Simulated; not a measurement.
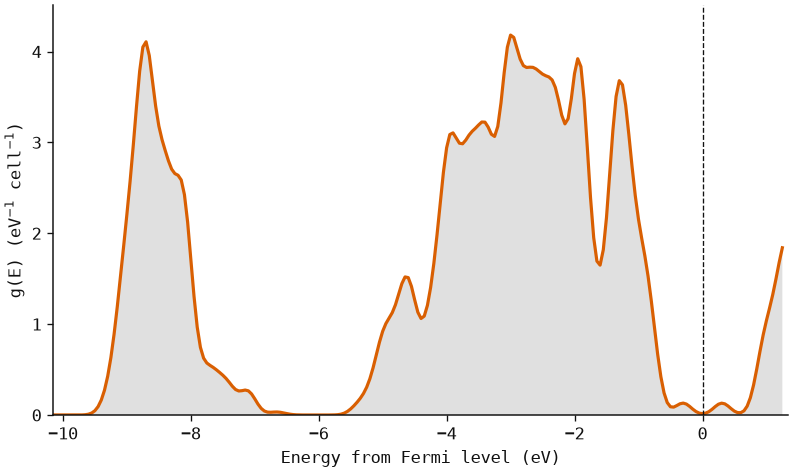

Density of states. Energies are counted from the Fermi level, put mid-gap where there is a gap. The curve is built from the levels of the k mesh with Gaussians 0.3 eV wide, which also blur the band edges.

System: PbSe, space group P1 (No. 1), 4 atoms in the cell.

```yaml
crystal:
  lattice:
    - [4.31185, 0.03613, 0.51827]
    - [0.02621, 4.31129, -0.52012]
    - [-0.76017, -3.58133, 6.57464]
  atoms:
    - { symbol: Pb, position: [0.74184, 0.01043, 0.74981] }
    - { symbol: Pb, position: [0.24185, 0.01053, 0.24990] }
    - { symbol: Se, position: [0.24308, 0.50752, 0.74911] }
    - { symbol: Se, position: [0.74308, 0.50762, 0.24921] }
```

Method: DFT, r2SCAN, plane waves, PAW, no spin polarisation, 6×8×4 k mesh, 500 eV cutoff.

Metal or insulator, going by the density of states?

There is a gap; over the k points computed it is 0.60 eV (direct among those points).

How wide is the upper valence band?

The upper group of valence states starts about 5.1 eV under the valence-band top (which lies at −0.3 eV on this axis), with a gap beneath it; it holds about 12 electrons a cell.

Spin-orbit coupling is left out, which matters for Pb.

The r2SCAN single point behind this (4 atoms in its input) needed 42 s of wall time on 2 threads of Arm Neoverse V2, with a peak memory of 0.77 GiB. The command was `dft run input.yaml --threads 2 --pin off --max-ram 2211MiB --backend cpu --events-out ev --progress --plain --runs-dir out`. The host was shared, so the time is rough. The program was a development build.
